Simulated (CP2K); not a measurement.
# BrF (bromine fluoride): BLYP-D3(BJ)/DZVP-MOLOPT-SR-GTH (core potential)

Aim: the vertical ionisation energy of BrF (bromine fluoride) at BLYP-D3(BJ)/DZVP-MOLOPT-SR-GTH (core potential), from 2 runs. 

The results are computed with CP2K 2026.2.

5 further runs of the same task are left out: 3 that didn't finish, 2 set aside as unsound or not needed.

**What was measured.**

From NIST CCCBDB, for the gas: dipole moment 1.42 D.

The runs below are set against these values where they give the same quantity.

## (1) The system as given

BrF: 2 atoms, total charge 0, spin state singlet. SMILES: `FBr`. Geometry: relaxed at PBE0-D4/def2-TZVP.

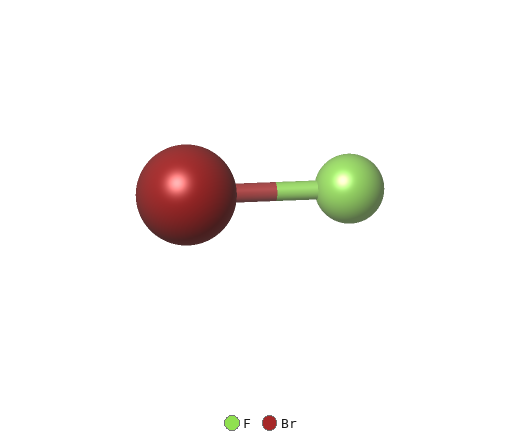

Viewed from a chosen angle; fluorine green, bromine red.

## (2) The energy at BLYP-D3(BJ)/DZVP-MOLOPT-SR-GTH (core potential)

job.inp

```
&FORCE_EVAL
  METHOD QUICKSTEP
  &DFT
    BASIS_SET_FILE_NAME BASIS_MOLOPT
    POTENTIAL_FILE_NAME GTH_POTENTIALS
    ! Quickstep
    &QS
      METHOD GPW
      EPS_DEFAULT 1.0E-10
    &END QS
    ! plane-wave cutoff in Ry
    &MGRID
      CUTOFF 400
      REL_CUTOFF 50
      NGRIDS 4
    &END MGRID
    ! isolated system
    &POISSON
      PERIODIC NONE
      POISSON_SOLVER MULTIPOLE
    &END POISSON
    ! SCF settings
    &SCF
      SCF_GUESS ATOMIC
      EPS_SCF 1.0E-06
      MAX_SCF 150
      ADDED_MOS 5
      &DIAGONALIZATION
        ALGORITHM STANDARD
      &END DIAGONALIZATION
      &MIXING
        METHOD DIRECT_P_MIXING
        ALPHA 0.4
      &END MIXING
    &END SCF
    &XC
      &XC_FUNCTIONAL BLYP
      &END XC_FUNCTIONAL
      &VDW_POTENTIAL
        POTENTIAL_TYPE PAIR_POTENTIAL
        &PAIR_POTENTIAL
          TYPE DFTD3(BJ)
          PARAMETER_FILE_NAME dftd3.dat
          REFERENCE_FUNCTIONAL BLYP
          R_CUTOFF 15
        &END PAIR_POTENTIAL
      &END VDW_POTENTIAL
    &END XC
    &PRINT
      &MOMENTS
        PERIODIC F
        REFERENCE COM
        MAX_MOMENT 1
      &END MOMENTS
      &MO ON
        ENERGIES T
        OCCUPATION_NUMBERS T
        NDIGITS 6
        &EACH
          QS_SCF 0
        &END EACH
        ADD_LAST NUMERIC
      &END MO
      &HIRSHFELD OFF
      &END HIRSHFELD
    &END PRINT
  &END DFT
  ! structure
  &SUBSYS
    &CELL
      ABC 7 7 8.8
      PERIODIC NONE
    &END CELL
    &COORD
      F      0.000000     0.000000     0.023210
      Br     0.000000     0.000000     1.776730
    &END COORD
    &TOPOLOGY
      &CENTER_COORDINATES
      &END CENTER_COORDINATES
    &END TOPOLOGY
    &KIND F
      BASIS_SET DZVP-MOLOPT-SR-GTH-q7
      POTENTIAL GTH-BLYP-q7
    &END KIND
    &KIND Br
      BASIS_SET DZVP-MOLOPT-SR-GTH-q7
      POTENTIAL GTH-BLYP-q7
    &END KIND
  &END SUBSYS
&END FORCE_EVAL

&GLOBAL
  PROJECT_NAME job
  RUN_TYPE ENERGY
  PRINT_LEVEL MEDIUM
&END GLOBAL
```

Command:

```
$ OMP_NUM_THREADS=1 cp2k.psmp -i job.inp > job.out 2>&1
```

What it wrote:

```text
CP2K| version string:                                       CP2K version 2026.2
[...]
 GLOBAL| Method name                                                        CP2K
[...]
 GLOBAL| Run type                                                         ENERGY
[...]
 DFT| Spin restricted Kohn-Sham (RKS) calculation                            RKS
 DFT| Multiplicity                                                             1
[...]
 DFT| Charge                                                                   0
[...]
 FUNCTIONAL| BECKE88:
 FUNCTIONAL| LYP:
[...]
 QS| Method:                                                                 GPW
[...]
 QS| Density cutoff [a.u.]:                                                200.0
[...]
 QS| Relative density cutoff [a.u.]:                                        25.0
[...]
                             - Atoms:                                          2
[...]
                             - Spherical basis functions:                     26
[...]
 Number of electrons:                                                         14
[...]
     1 P_Mix/Diag. 0.40E+00    0.4     1.16598494       -37.6211164245 -3.76E+01
[...]
    13 DIIS/Diag.  0.27E-06    0.4     0.00000017       -37.5510500251 -2.14E-12
  *** SCF run converged in    13 steps ***
[...]
  Overlap energy of the core charge distribution:               0.00000001633972
  Self energy of the core charge distribution:                -92.28537445779511
  Core Hamiltonian energy:                                     24.30453527596210
  Hartree energy:                                              37.61818226342815
  Exchange-correlation energy:                                 -7.18734978642096
  Dispersion energy:                                           -0.00104333663550
  Total energy:                                               -37.55105002512163
[...]
                     Mulliken Population Analysis
 #  Atom  Element  Kind  Atomic population                           Net charge
       1     F        1          7.231608                             -0.231608
       2     Br       2          6.768392                              0.231608
 # Total charge                             14.000000                 -0.000000
[...]
  Dipole moment [Debye]
    X=  0.3599139E-11 Y=  0.3594035E-11 Z=  0.1500801E+01  Total=      1.5008012
 ENERGY| Total FORCE_EVAL ( QS ) energy [hartree]            -37.551050025121626
[...]
```

Wall time 6 s (1 thread of Arm Neoverse V1, shared host); peak memory 0.46 GiB.

## (3) The doublet cation

job.inp

```
&GLOBAL
    PROJECT job
    RUN_TYPE ENERGY
    PRINT_LEVEL MEDIUM
&END

&FORCE_EVAL
    METHOD Quickstep
    &DFT
        BASIS_SET_FILE_NAME BASIS_MOLOPT
        POTENTIAL_FILE_NAME GTH_POTENTIALS
        CHARGE 1
        MULTIPLICITY 2
        UKS T
        &QS
            METHOD GPW
            EPS_DEFAULT 1.0E-10
        &END
        &MGRID
            CUTOFF 400
            REL_CUTOFF 50
            NGRIDS 4
        &END
        &POISSON
            PERIODIC NONE
            POISSON_SOLVER MULTIPOLE
        &END
        &SCF
            SCF_GUESS ATOMIC
            EPS_SCF 1.0E-06
            MAX_SCF 40
            &OT
                MINIMIZER DIIS
                PRECONDITIONER FULL_ALL
            &END
            &OUTER_SCF
                EPS_SCF 1.0E-06
                MAX_SCF 8
            &END
        &END
        &XC
            &XC_FUNCTIONAL BLYP
            &END
            &VDW_POTENTIAL
                POTENTIAL_TYPE PAIR_POTENTIAL
                &PAIR_POTENTIAL
                    TYPE DFTD3(BJ)
                    PARAMETER_FILE_NAME dftd3.dat
                    REFERENCE_FUNCTIONAL BLYP
                    R_CUTOFF 15
                &END
            &END
        &END
        &PRINT
            &MOMENTS
                PERIODIC F
                REFERENCE COM
                MAX_MOMENT 1
            &END
            &MO_CUBES
                NLUMO 1
                NHOMO -1
                WRITE_CUBE F
            &END
            &HIRSHFELD OFF
            &END
        &END
    &END
    &SUBSYS
        &CELL
            ABC 7 7 8.8
            PERIODIC NONE
        &END
        &COORD
            F      0.000000     0.000000     0.023210
            Br     0.000000     0.000000     1.776730
        &END
        &TOPOLOGY
            &CENTER_COORDINATES
            &END
        &END
        &KIND F
            BASIS_SET DZVP-MOLOPT-SR-GTH-q7
            POTENTIAL GTH-BLYP-q7
        &END
        &KIND Br
            BASIS_SET DZVP-MOLOPT-SR-GTH-q7
            POTENTIAL GTH-BLYP-q7
        &END
    &END
&END
```

Command:

```
$ OMP_NUM_THREADS=1 cp2k.psmp job.inp > job.out
```

What it wrote:

```text
CP2K| version string:                                       CP2K version 2026.2
[...]
 GLOBAL| Method name                                                        CP2K
[...]
 GLOBAL| Run type                                                         ENERGY
[...]
 DFT| Spin unrestricted (spin-polarized) Kohn-Sham calculation               UKS
 DFT| Multiplicity                                                             2
[...]
 DFT| Charge                                                                   1
[...]
 FUNCTIONAL| BECKE88:
 FUNCTIONAL| LYP:
[...]
 QS| Method:                                                                 GPW
[...]
 QS| Density cutoff [a.u.]:                                                200.0
[...]
 QS| Relative density cutoff [a.u.]:                                        25.0
[...]
                             - Atoms:                                          2
[...]
                             - Spherical basis functions:                     26
[...]
 Number of electrons:                                                          7
[...]
     1 OT DIIS     0.15E+00    0.8     0.11422228       -36.3086732507 -3.63E+01
[...]
    27 OT DIIS     0.15E+00    0.8     0.00000093       -37.1320908949 -2.10E-09
  *** SCF run converged in    27 steps ***
[...]
  Overlap energy of the core charge distribution:               0.00000001633972
  Self energy of the core charge distribution:                -92.28537445779511
  Core Hamiltonian energy:                                     23.78186200265363
  Hartree energy:                                              38.19803109395914
  Exchange-correlation energy:                                 -6.82556621338114
  Dispersion energy:                                           -0.00104333663550
  Total energy:                                               -37.13209089485927
[...]
                     Mulliken Population Analysis
 #  Atom  Element  Kind  Atomic population (alpha,beta) Net charge  Spin moment
       1     F        1         3.588133     3.397724     0.014142     0.190409
       2     Br       2         3.411867     2.602276     0.985858     0.809591
 # Total charge and spin        7.000000     6.000000     1.000000     1.000000
[...]
  Dipole moment [Debye]
    X=  0.5403753E-05 Y=  0.1233603E-05 Z=  0.1489169E+01  Total=      1.4891691
[...]
 HOMO - LUMO gap [eV] :    0.179931
 ENERGY| Total FORCE_EVAL ( QS ) energy [hartree]            -37.132090894859274
[...]
```

It took 57 s on 1 thread of Arm Neoverse V1, shared host; peak memory 0.56 GiB.

## (4) Outcome

Level: BLYP-D3(BJ)/DZVP-MOLOPT-SR-GTH (core potential).

| quantity | value |
| --- | --- |
| singlet BrF: total energy | -37.55105 Eh |
| singlet BrF: dipole moment | 1.50 D |
| singlet BrF: HOMO energy | -7.10 eV |
| singlet BrF: LUMO energy | -4.19 eV |
| singlet BrF: HOMO–LUMO gap | 2.91 eV |
| singlet BrF: dispersion energy | -2.74 kJ/mol |
| doublet cation: total energy | -37.13209 Eh |
| doublet cation: HOMO energy (highest over α and β) | -15.88 eV |
| doublet cation: LUMO energy (lowest over α and β) | -15.70 eV |
| doublet cation: dispersion energy | -2.74 kJ/mol |
| doublet cation: ⟨S²⟩ | 0.752 |
| vertical ionisation energy (to the doublet cation) | 11.400 eV |

**Reading.** Removing an electron at fixed nuclei costs 11.40 eV (263 kcal/mol). The negative HOMO energy of the first species, 7.10 eV, lies 4.30 eV below that difference. At BLYP-D3(BJ)/DZVP-MOLOPT-SR-GTH: Experiment gives 1.42 D for the dipole moment (NIST CCCBDB), so the computed value is 0.08 D (6 %) too high.
